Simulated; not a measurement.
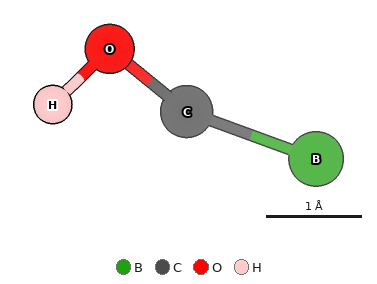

**Figure 1.** The structure (ball-and-stick view, seen at a tilt). Bond lengths as drawn: B–C 1.45 Å, C–O 1.28 Å and H–O 0.97 Å.

**Single-point calculation of CHBO**

- system: CHBO
- method: RKS PBE-D4/def2-TZVPP

The geometry comes from this level: PBE0-D4/def2-TZVP.

## Input
```yaml
crystal:
  periodic: [false, false, false]
  atoms:
    - {symbol: B, position_ang: [-1.443103, 0.941126, 0.373815]}
    - {symbol: C, position_ang: [-0.419696, -0.088252, 0.292073]}
    - {symbol: O, position_ang: [0.829508, -0.288384, 0.123169]}
    - {symbol: H, position_ang: [1.033292, -0.564489, -0.789058]}
basis:
  gaussian: {orbitals: def2-TZVPP}
hamiltonian: {xc: pbe, dispersion: d4}
```

Run as:
```bash
dft run in.yaml --threads 2 --pin off --events-out ev --progress --plain --max-ram 4352MiB
```

## What the program printed
```
Functional definition: PBE
  name "PBE"
  cite "Perdew, Burke & Ernzerhof, Phys. Rev. Lett. 77, 3865 (1996) doi:10.1103/PhysRevLett.77.3865"
  parent pbe
  parameter kappa = 0.804
  parameter beta = 0.06672455060314922
  exchange = pbe_x(kappa = kappa, mu = beta*pi^2/3)
  correlation = pbe_c(beta = beta)
559 factors; their error is unknown
mean field evaluation 1: about -3753.3094 eV, gradient 7.3e1 eV
mean field evaluation 2: about -3616.3229 eV, gradient 2.0e2 eV
mean field evaluation 4: about -3764.4093 eV, gradient 3.5e1 eV
mean field evaluation 8: about -3767.0047 eV, gradient 6.6e-1 eV
mean field evaluation 16: about -3766.9985 eV, gradient 6.3e-4 eV
mean field -3766.99847821 eV, -138.4346407110 hartree, gradient 1.4e-5 eV, S^2 0.000000; 2 other end points of the search recorded, 0 dependent functions left out
reference -3766.99850938 eV, -138.4346418565 hartree; 10, 10 occupied and 97, 97 virtual orbitals, 559 factors
Total energy: -3767.04717286 eV, -138.4364302062 hartree
```

## Key numbers

| quantity | value |
| --- | --- |
| outcome | converged |
| total energy | −3767.0472 eV |
| mean-field energy | −3766.9985 eV |
| dispersion energy | −0.0487 eV |
| SCF solution under orbital rotations | stable |
| hardware | 2 threads of Intel Xeon, 15 GiB of memory available, shared host |
| wall time | 0.65 s (CPU time 1.1 s) |
| peak memory | 0.11 GiB |
